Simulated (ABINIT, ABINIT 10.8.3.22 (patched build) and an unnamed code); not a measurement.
# Excitons of LiF (P6_3mc): kernels and approximations

How far does the k mesh set the exciton binding of LiF (P6_3mc)?

Main program and level: ABINIT 10.8.3.22 (patched build) and the unnamed code; LDA and many-body steps on it, plane waves.

### Step 1. The starting structure

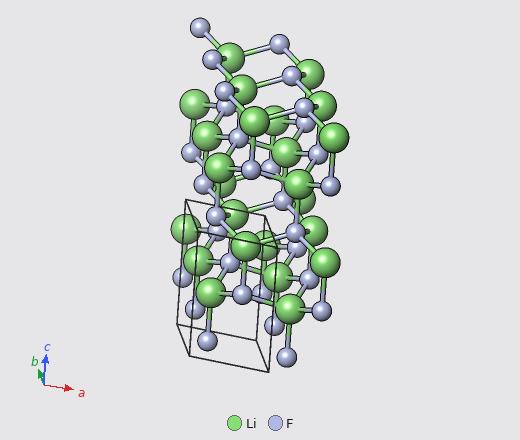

The starting structure, seen from a free direction (lithium green, fluorine light blue). 2×3×2 cells are drawn. Some periodic images of atoms are drawn too.

The cell and positions are those that the Materials Project relaxed with its own functionals (PBE, PBE+U or r2SCAN), kept fixed. This is not the form that LiF usually takes at ambient conditions.

### Step 2. Empty states on the mesh, 3×3×2 mesh, 33 bands

This step: ABINIT 10.8.3.22 (patched build); DFT, LDA, plane waves, norm-conserving pseudopotentials.

The sums over transitions need many empty states on a uniform mesh; this step solves for them.

run.abi

```
acell 3*1.0 Angstrom
rprim 
  3.060939817494 -0.000000000024 0.000000000000
  -1.530469908727 2.650851641417 0.000000000000
  0.000000000000 0.000000000000 4.807324570000
ntypat 2
znucl 3 9
natom 4
typat 1 1 2 2
xred 
  0.333333333333 0.666666666667 0.381154260000
  0.666666666667 0.333333333333 0.881154260000
  0.333333333333 0.666666666667 0.993843740000
  0.666666666667 0.333333333333 0.493843740000
pp_dirpath "pseudos"
pseudos "Li.upf, F.upf"
ecut 36
ngkpt 3 3 2
nshiftk 1
shiftk 0 0 0
kptopt 1
chksymbreak 0
iscf -2
irdden 1
istwfk *1
nband 33
nbdbuf 4
tolwfr 1e-09
nstep 60
prtvol 0
indata_prefix "in"
outdata_prefix "out"
tmpdata_prefix "tmp"
```

Launch:

```bash
abinit run.abi > log
```

Numbers of over 12 decimals in the logs are rounded to 6 here.

Output:

```text
.Version 10.8.3.22 of ABINIT. v10.8.2 released Aug 2026.

 Symmetries : space group P6_3 m c (#186); Bravais hP (primitive hexag.)
[... echo of the input left out ...]
== DATASET  1 ==================================================================
-   mpi_nproc: 1, omp_nthreads: -1 (-1 if OMP is not activated)

--- !DatasetInfo
iteration_state: {dtset: 1, }
dimensions: {natom: 4, nkpt: 6, mband: 33, nsppol: 1, nspinor: 1, nspden: 1, mpw: 2730, }
cutoff_energies: {ecut:  36.0, pawecutdg:  -1.0, }
[...]
0.61217    0.63686    0.76606    0.79111    0.79111    0.89303    0.89303    0.92429
   1.04621    1.04621    1.05123    1.13156    1.14260    1.14260    1.21148    1.27372
   1.37949
 prteigrs : prtvol=0 or 1, do not print more k-points.

== END DATASET(S) ==============================================================
================================================================================

 -outvars: echo values of variables after computation  --------
            nband          33
             nkpt           6
          spgroup         186
 [... the other variables as echoed above ...]

 Calculation completed.
```

Elapsed: 6.8 s, on 1 MPI rank of Arm Neoverse V1, shared host; peak memory 0.06 GiB.

This step gave:

```
gap                                                           : 7.629 eV
k of the valence top                                          : 0, 0, 0
k of the conduction bottom                                    : 0, 0, 0
least direct gap                                              : 7.629 eV
k points computed                                             : 6
lowest point of the top converged band, above the valence top : 32.48 eV
```

On this mesh the gap is 7.629 eV.

The density comes from a self-consistent run that is not shown.

### Step 3. Screening, 3×3×2 mesh, 29 bands, screening to 98 eV

The RPA dielectric matrix is built and inverted for each q.

This step: RPA screening on LDA, plane waves, norm-conserving pseudopotentials.

run.abi, as its differences from that of step 2:

```diff
@@ -22,10 +22,11 @@
 chksymbreak 0
-iscf -2
-irdden 1
 istwfk *1
-nband 33
-nbdbuf 4
-tolwfr 1e-09
-nstep 60
-prtvol 0
+occopt 1
+irdwfk 1
+optdriver 3
+nband 29
+ecuteps 3.6
+inclvkb 2
+awtr 1
+symchi 1
 indata_prefix "in"
```

Launch:

```bash
abinit run.abi > log
```

Output:

```text
.Version 10.8.3.22 of ABINIT. v10.8.2 released Aug 2026.

 Symmetries : space group P6_3 m c (#186); Bravais hP (primitive hexag.)
[... echo of the input left out ...]
== DATASET  1 ==================================================================
-   mpi_nproc: 1, omp_nthreads: -1 (-1 if OMP is not activated)

--- !DatasetInfo
iteration_state: {dtset: 1, }
dimensions: {natom: 4, nkpt: 6, mband: 29, nsppol: 1, nspinor: 1, nspden: 1, mpw: 2730, }
cutoff_energies: {ecut:  36.0, pawecutdg:  -1.0, }
[...]
--------------------------------------------------------------------------------
[... chi0 elements left out ...]
 For q-point:  0.000010 0.000020 0.000030
  dielectric constant =   1.8447
  dielectric constant without local fields =   1.9110

  Average fulfillment of the sum rule on Im[epsilon] for q-point    1 :     26.01  [%]
[... wings left out ...]
  q-point number  2        q = ( 0.333333, 0.000000, 0.000000) [r.l.u.]
--------------------------------------------------------------------------------
[... chi0 elements left out ...]
  Average fulfillment of the sum rule on Im[epsilon] for q-point    2 :     34.07  [%]

 [... 4 further q-points ...]
```

Elapsed: 4.3 s, on 1 MPI rank; peak memory 0.11 GiB.

This step gave:

- ε∞ with local fields, on this mesh, along the program's q direction: 1.845
- the same without local fields: 1.911
- plasma frequency: 26.59 eV
- plane waves in the screening matrix: 97

Local fields lower ε∞ by 3 %. On a Γ-centred mesh this coarse the value itself is usually too large, while a short band sum pulls it down.

### Step 4. Self-energy, 3×3×2 mesh, 29 bands, screening to 98 eV

The self-energy is evaluated for the states that the input lists, and the levels follow from it, in one-shot runs by the linearised quasiparticle equation.

This step: G0W0 on LDA, plane waves, norm-conserving pseudopotentials.

run.abi, as its differences from that of step 3:

```diff
@@ -25,8 +25,15 @@
 irdwfk 1
-optdriver 3
+optdriver 4
 nband 29
+gwcalctyp 0
+ecutsigx 36
+symsigma 1
+nkptgw 1
+kptgw 
+  0.0000000000 0.0000000000 0.0000000000
+bdgw 
+  8 12
 ecuteps 3.6
-inclvkb 2
-awtr 1
-symchi 1
+irdscr 1
+ppmodel 1
 indata_prefix "in"
```

Launch:

```bash
abinit run.abi > log
```

Output:

```text
.Version 10.8.3.22 of ABINIT. v10.8.2 released Aug 2026.

 Symmetries : space group P6_3 m c (#186); Bravais hP (primitive hexag.)
[... echo of the input left out ...]
== DATASET  1 ==================================================================
-   mpi_nproc: 1, omp_nthreads: -1 (-1 if OMP is not activated)

--- !DatasetInfo
iteration_state: {dtset: 1, }
dimensions: {natom: 4, nkpt: 6, mband: 29, nsppol: 1, nspinor: 1, nspden: 1, mpw: 2730, }
cutoff_energies: {ecut:  36.0, pawecutdg:  -1.0, }
[...]
10  -2.751 -22.530 -30.170   4.819   0.825  -0.212 -24.857  -2.327  -5.078
       11   4.878  -9.847  -4.920  -2.297   0.901  -0.110  -7.479   2.368   7.246
       12   9.090 -12.247  -6.707  -2.132   0.886  -0.129  -9.229   3.018  12.108

== END DATASET(S) ==============================================================
================================================================================

 -outvars: echo values of variables after computation  --------
           etotal      0.0000000000E+00
            nband          29
             nkpt           6
          spgroup         186
 [... the other variables as echoed above ...]

 Calculation completed.
```

Elapsed: 2.3 s, on 1 MPI rank; peak memory 0.11 GiB.

Numbers from this step:

```yaml
g0w0_gap_on_the_points_computed: 12.32 eV
starting_gap_on_the_mesh: 7.629 eV
k_of_the_valence_top: 0, 0, 0
k_of_the_conduction_bottom: 0, 0, 0
least_direct_g0w0_gap_on_the_computed_points: 12.32 eV
```

The gap on the mesh goes from 7.63 eV to 12.32 eV, a correction of +4.70 eV.

The gap opens by 4.695 eV; the next steps shift the empty bands rigidly by 4.695 eV.

### Step 5. Excitons

Optical absorption needs the electron-hole interaction, solved here in a basis of vertical transitions on the mesh.

This step: Bethe-Salpeter equation on LDA with a scissors shift, plane waves, norm-conserving pseudopotentials.

run.abi, as its differences from that of step 4:

```diff
@@ -25,15 +25,17 @@
 irdwfk 1
-optdriver 4
-nband 29
-gwcalctyp 0
-ecutsigx 36
-symsigma 1
-nkptgw 1
-kptgw 
-  0.0000000000 0.0000000000 0.0000000000
-bdgw 
-  8 12
+optdriver 99
+bs_calctype 1
+mbpt_sciss 4.695 eV
+bs_loband 5
+nband 12
+bs_exchange_term 1
+bs_coulomb_term 11
+bs_coupling 0
+bs_algorithm 1
+bs_freq_mesh 0 18 0.1 eV
+zcut 0.15 eV
 ecuteps 3.6
+ecutwfn 18
+inclvkb 2
 irdscr 1
-ppmodel 1
 indata_prefix "in"
```

Launch:

```bash
abinit run.abi > log
```

Output:

```text
.Version 10.8.3.22 of ABINIT. v10.8.2 released Aug 2026.

 Symmetries : space group P6_3 m c (#186); Bravais hP (primitive hexag.)
[... echo of the input left out ...]
== DATASET  1 ==================================================================
-   mpi_nproc: 1, omp_nthreads: -1 (-1 if OMP is not activated)

--- !DatasetInfo
iteration_state: {dtset: 1, }
dimensions: {natom: 4, nkpt: 6, mband: 12, nsppol: 1, nspinor: 1, nspden: 1, mpw: 978, }
cutoff_energies: {ecut:  18.0, pawecutdg:  -1.0, }
electrons: {nelect:   2.00000000E+01, charge:   0.00000000E+00, occopt:   1.00000000E+00, tsmear:   1.00000000E-02, }

 Exciton: Calculation of dielectric properties by solving the Bethe-Salpeter equation
 in frequency domain and reciprocal space on a transitions basis set.
 Based on a program developed by L. Reining, V. Olevano, F. Sottile,
 S. Albrecht, and G. Onida. Incorporated in ABINIT by M. Giantomassi.

.Using double precision arithmetic ; gwpc =  8

[... cell and pseudopotentials left out ...]
--------------------------------------------------------------------------------

 ==== K-mesh for the wavefunctions ====
 Number of points in the irreducible wedge :     6
[... list of points left out ...]
 Together with 12 symmetry operations and time-reversal symmetry
 yields    18 points in the full Brillouin Zone.

 ==== Q-mesh for the screening function ====
 Number of points in the irreducible wedge :     6
[... list of points left out ...]
 Together with 12 symmetry operations and time-reversal symmetry
 yields    18 points in the full Brillouin Zone.

 vcoul_init : cutoff-mode = AUXILIARY_FUNCTION
 q-points for optical limit:   1
     1)      0.000010    0.000020    0.000030
 setmesh: FFT mesh size selected  =    18x   18x   30
          total number of points  =         9720

 ==== Fundamental parameters for the solution of the Bethe-Salpeter equation: ====
 Algorithm: Direct diagonalization.
 Dimension of the v, W matrices,  npweps  = 97
 Cutoff for the wavefunctions,    npwwfn  = 965
 Number of k-points in the IBZ,   nkibz   = 6
 Highest empty band included,     nband   = 12
 === Spin UP ===
 Number of resonant transitions          216
 Lowest occupied state                   5
 Highest occupied state                  10
 Lowest unoccupied state                 11
 Highest unoccupied state                12
 Minimum frequency [eV]           Emin    =   0.00
 Maximum frequency [eV]           Emax    =  18.00
 Frequency step [eV]              dE      =   0.10
 Lorentzian broadening [eV]       eta     =   0.15
 RPA L0 with KS energies and KS wavefunctions
 Scissors operator energy [eV] =          4.70
 Local fields effects (v term) included
 Excitonic effects (W term) included
 Full W_GG' included
 W is read from an external SCR file
 Resonant-only calculation (Hermitian case)

 Calculating epsilon_Macro(q-->0,w), along the following directions:
 q = (  0.797268  0.000000  0.000000) [r.l.u.]
 q = (  0.000000  0.797268  0.000000) [r.l.u.]
 q = (  0.000000  0.000000  1.445847) [r.l.u.]
 q = (  0.920606 -0.460303  0.000000) [r.l.u.]
 q = ( -0.000000  0.797268  0.000000) [r.l.u.]
 q = (  0.000000  0.000000  1.445847) [r.l.u.]
 Number of electrons calculated from density =   19.9578; Expected =   20.0000
 average of density, n =  0.075818
 r_s =    1.4657
 omega_plasma =   26.5609 [eV]

. Writing resonant excitonic Hamiltonian on file out_BSR; file size=   0.00 [Gb].
 Direct diagonalization of the resonant excitonic Hamiltonian, Matrix size= 216
. Using LAPACK sequential version.
 Excitonic eigenvalues in eV up to n=   32
   9.79816   9.91878   9.91897  10.18134  10.18159  11.74174  11.74341  11.74436
  11.75851  11.77175  11.77270  11.88974  11.89069  11.89529  11.89605  12.00485
  12.00723  12.01777  12.21479  12.21799  12.41551  12.41768  12.42118  12.49420
  12.49722  12.53076  12.53296  12.62638  12.63412  12.66245  12.73370  12.73578

 First excitonic eigenvalue=    9.80 [eV]
 Last  excitonic eigenvalue=   17.86 [eV]

 GW  direct gap      12.32  0.00 [eV]
 EXC direct gap       9.80  0.00 [eV]
 EXC binding energy   2.53  0.00 [eV]

 Excitonic eigenvalues up to the GW energy gap [eV]
  1 (  9.80  0.00)
  2 (  9.92  0.00)
  3 (  9.92  0.00)
  4 ( 10.18  0.00)
  5 ( 10.18  0.00)
  6 ( 11.74  0.00)
[...]
18 ( 12.02  0.00)
 19 ( 12.21  0.00)
 20 ( 12.22  0.00)

 Macroscopic dielectric function:
 omega [eV] <KS_RPA_nlf>  <GW_RPA_nlf>  <BSE>
   0.0000   1.4287   0.0000   1.2978   0.0000   1.3936   0.0000
   0.1000   1.4287   0.0001   1.2979   0.0000   1.3937   0.0001
   0.2000   1.4288   0.0002   1.2979   0.0001   1.3938   0.0002
   0.3000   1.4290   0.0004   1.2980   0.0001   1.3939   0.0003
   0.4000   1.4293   0.0005   1.2981   0.0002   1.3941   0.0004
   0.5000   1.4296   0.0006   1.2982   0.0002   1.3944   0.0005
   0.6000   1.4301   0.0007   1.2983   0.0002   1.3947   0.0005
   0.7000   1.4306   0.0008   1.2985   0.0003   1.3951   0.0006
   0.8000   1.4312   0.0010   1.2987   0.0003   1.3956   0.0007
   0.9000   1.4319   0.0011   1.2989   0.0003   1.3961   0.0008

 Writing KS-RPA macroscopic dielectric function without local fields to file: out_RPA_NLF_MDF
 Writing GW-RPA macroscopic dielectric function without local fields to file: out_GW_NLF_MDF
 Writing EXC Macroscopic dielectric function to file: out_EXC_MDF

== END DATASET(S) ==============================================================
================================================================================

 -outvars: echo values of variables after computation  --------
           etotal      0.0000000000E+00
            nband          12
             nkpt           6
          spgroup         186
 [... the other variables as echoed above ...]

 Calculation completed.
```

Run time: 4.6 s. Hardware: 1 MPI rank; peak memory 0.07 GiB.

This step gave:

```yaml
direct_gap_of_the_transition_levels: 12.32 eV
transitions_in_the_window: 216
first_strong_exciton_over_a_fiftieth_of_the_strongest_listed: 9.798 eV
lowest_state: 9.798 eV
binding_of_the_lowest_state_below_the_direct_gap: 2.526 eV
coulomb_term_of_one_mesh_cell: 2.494 eV
```

The binding is 1.0 times the screened Coulomb term of one mesh cell (2.49 eV), so it is not shown settled.

The lowest state lies at 9.798 eV, 2.526 eV under the direct gap.

Lines within 3 meV are set at the lowest of them, and the highest group, which the list may cut short, is left out; lines within 3 meV are set at the lowest of them, and the highest group, which the list may cut short, is left out. Exciton lines, with heights relative to the strongest:

| position (eV) | lines merged | oscillator strength, relative |
| --- | --- | --- |
| 9.798 | 1 | 46 |
| 9.919 | 2 | 100 |
| 10.181 | 2 | 0.0 |
| 11.742 | 3 | 81 |
| 11.758 | 1 | 48 |
| 11.772 | 2 | 0.0 |
| 11.890 | 2 | 0.0 |

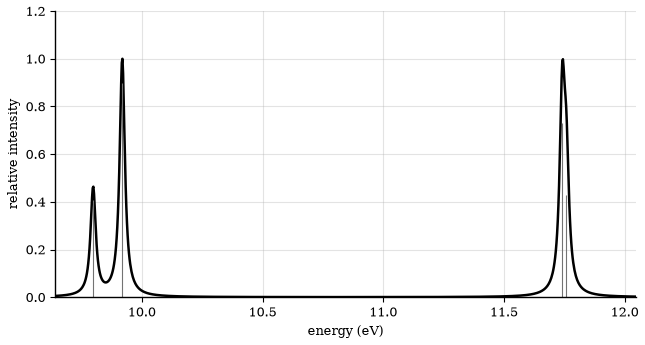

The exciton spectrum, broadened with Lorentzians of width 0.026 eV; bars mark the lines.

The ε₂ has structure finer than the step of the table below, so its rows give means over 1 eV, whole bins alone (the curve runs from 0 to 18 eV). Peaks (eV: height): BSE 9.9: 4.15, 11.8: 3.84, 12.5: 1.83, 13.3: 1.82, 15.9: 0.807; no electron-hole interaction 12.4: 1.15, 14.8: 1.87, 15.7: 5.74; Kohn-Sham, no shift 7.8: 1.16, 10.1: 1.90, 11.1: 5.81, 13.6: 1.62.

Mean over the three Cartesian directions of q; broadening 0.15 eV; transition window only. Limits: finite bands, cutoff and mesh; coarse k mesh; exciton not shown settled in the k mesh. Table of ε₂ by photon energy; means over each step:

| photon energy (eV) | BSE | no electron-hole interaction | Kohn-Sham, no shift |
| --- | --- | --- | --- |
| 1 | 9.0e-4 | 3.8e-4 | 0.00121 |
| 2 | 0.00193 | 7.9e-4 | 0.00258 |
| 3 | 0.00317 | 0.00123 | 0.00435 |
| 4 | 0.00481 | 0.00176 | 0.00695 |
| 5 | 0.00728 | 0.00240 | 0.0116 |
| 6 | 0.0114 | 0.00327 | 0.0229 |
| 7 | 0.0196 | 0.00442 | 0.126 |
| 8 | 0.0424 | 0.00615 | 0.533 |
| 9 | 0.212 | 0.00900 | 0.226 |
| 10 | 1.79 | 0.0146 | 1.26 |
| 11 | 0.402 | 0.0317 | 2.84 |
| 12 | 1.92 | 0.404 | 0.544 |
| 13 | 1.29 | 0.278 | 0.446 |
| 14 | 0.505 | 0.525 | 1.03 |
| 15 | 0.312 | 1.51 | 0.123 |
| 16 | 0.545 | 2.45 | 0.0268 |
| 17 | 0.132 | 0.441 | 0.0141 |

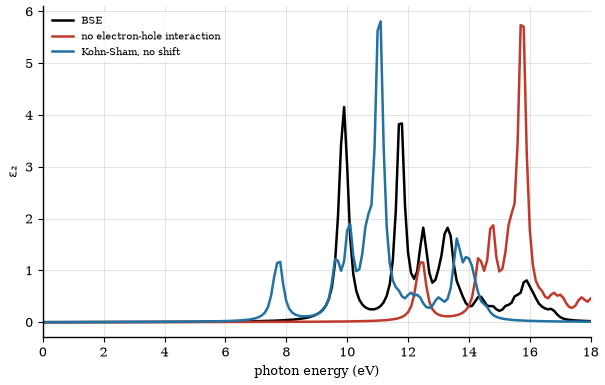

ε₂ against photon energy.

### Step 6. Triplet (no exchange term)

run.abi, as its differences from that of step 5:

```diff
@@ -30,3 +30,3 @@
 nband 12
-bs_exchange_term 1
+bs_exchange_term 0
 bs_coulomb_term 11
@@ -34,3 +34,3 @@
 bs_algorithm 1
-bs_freq_mesh 0 18 0.1 eV
+bs_freq_mesh 0 16 0.1 eV
 zcut 0.15 eV
```

Launch:

```bash
abinit run.abi > log
```

Output:

```text
.Version 10.8.3.22 of ABINIT. v10.8.2 released Aug 2026.

 Symmetries : space group P6_3 m c (#186); Bravais hP (primitive hexag.)
[... echo of the input left out ...]
== DATASET  1 ==================================================================
-   mpi_nproc: 1, omp_nthreads: -1 (-1 if OMP is not activated)

--- !DatasetInfo
iteration_state: {dtset: 1, }
dimensions: {natom: 4, nkpt: 6, mband: 12, nsppol: 1, nspinor: 1, nspden: 1, mpw: 978, }
cutoff_energies: {ecut:  18.0, pawecutdg:  -1.0, }
electrons: {nelect:   2.00000000E+01, charge:   0.00000000E+00, occopt:   1.00000000E+00, tsmear:   1.00000000E-02, }

 Exciton: Calculation of dielectric properties by solving the Bethe-Salpeter equation
 in frequency domain and reciprocal space on a transitions basis set.
 Based on a program developed by L. Reining, V. Olevano, F. Sottile,
 S. Albrecht, and G. Onida. Incorporated in ABINIT by M. Giantomassi.

.Using double precision arithmetic ; gwpc =  8

[... cell and pseudopotentials left out ...]
--------------------------------------------------------------------------------

 ==== K-mesh for the wavefunctions ====
 Number of points in the irreducible wedge :     6
[... list of points left out ...]
 Together with 12 symmetry operations and time-reversal symmetry
 yields    18 points in the full Brillouin Zone.

 ==== Q-mesh for the screening function ====
 Number of points in the irreducible wedge :     6
[... list of points left out ...]
 Together with 12 symmetry operations and time-reversal symmetry
 yields    18 points in the full Brillouin Zone.

 vcoul_init : cutoff-mode = AUXILIARY_FUNCTION
 q-points for optical limit:   1
     1)      0.000010    0.000020    0.000030
 setmesh: FFT mesh size selected  =    18x   18x   30
[...]
average of density, n =  0.075818
 r_s =    1.4657
 omega_plasma =   26.5609 [eV]

. Writing resonant excitonic Hamiltonian on file out_BSR; file size=   0.00 [Gb].
 Direct diagonalization of the resonant excitonic Hamiltonian, Matrix size= 216
. Using LAPACK sequential version.
 Excitonic eigenvalues in eV up to n=   32
   9.73985   9.84777   9.84800  10.11108  10.11138  11.28981  11.67811  11.67905
  11.68459  11.72897  11.72995  11.87233  11.87311  11.87483  11.87574  11.99053
  11.99282  12.01413  12.18002  12.18335  12.28053  12.37976  12.38426  12.41259
  12.46452  12.46652  12.48977  12.51820  12.52036  12.57187  12.65998  12.69872

 First excitonic eigenvalue=    9.74 [eV]
 Last  excitonic eigenvalue=   17.75 [eV]

 GW  direct gap      12.32  0.00 [eV]
 EXC direct gap       9.74  0.00 [eV]
 EXC binding energy   2.58  0.00 [eV]

 Excitonic eigenvalues up to the GW energy gap [eV]
  1 (  9.74  0.00)
  2 (  9.85  0.00)
  3 (  9.85  0.00)
[...]
20 ( 12.18  0.00)
 21 ( 12.28  0.00)

 Macroscopic dielectric function:
 omega [eV] <KS_RPA_nlf>  <GW_RPA_nlf>  <BSE>
   0.0000   1.4287   0.0000   1.2978   0.0000   1.3985   0.0000
   0.1000   1.4287   0.0001   1.2979   0.0000   1.3985   0.0001
   0.2000   1.4288   0.0002   1.2979   0.0001   1.3986   0.0002
[...]
0.8000   1.4312   0.0010   1.2987   0.0003   1.4005   0.0008
   0.9000   1.4319   0.0011   1.2989   0.0003   1.4010   0.0009

 Writing KS-RPA macroscopic dielectric function without local fields to file: out_RPA_NLF_MDF
 Writing GW-RPA macroscopic dielectric function without local fields to file: out_GW_NLF_MDF
 Writing EXC Macroscopic dielectric function to file: out_EXC_MDF

== END DATASET(S) ==============================================================
================================================================================

 -outvars: echo values of variables after computation  --------
           etotal      0.0000000000E+00
            nband          12
             nkpt           6
          spgroup         186
 [... the other variables as echoed above ...]

 Calculation completed.
```

Wall time 4.7 s (1 MPI rank); peak memory 0.07 GiB.

The lowest triplet lies at 9.740 eV; without spin-orbit coupling triplets are dark, so no spectrum is read.

(Part 1 of 3 ends here.)

[Paths, hosts, dates, memory and timing lines, banners, echoed tables and standing remarks are left out of the program output.]

[Logs are printed without paths, hosts, clocks, repeated set-up lines and the standing remarks that a program may print on its own settings, such as how far it seeks lower states.]

[Runs of the session that timed out or met a known fault of the program may be left out.]

[Hosts, paths, dates, database ids (printed as entryN), source tags and the programs' standing remarks are cut or masked in the printed files.]

[G0W0 gaps are taken among the corrected bands and points alone; a level outside them can change the order at an edge.]

[Where the unnamed code stands beside ABINIT at settings called matched, ABINIT's density can come from a denser mesh and the files from another edition; pairs whose starting gaps differed by over 0.03 eV were left out, so agreement reads better than it is.]
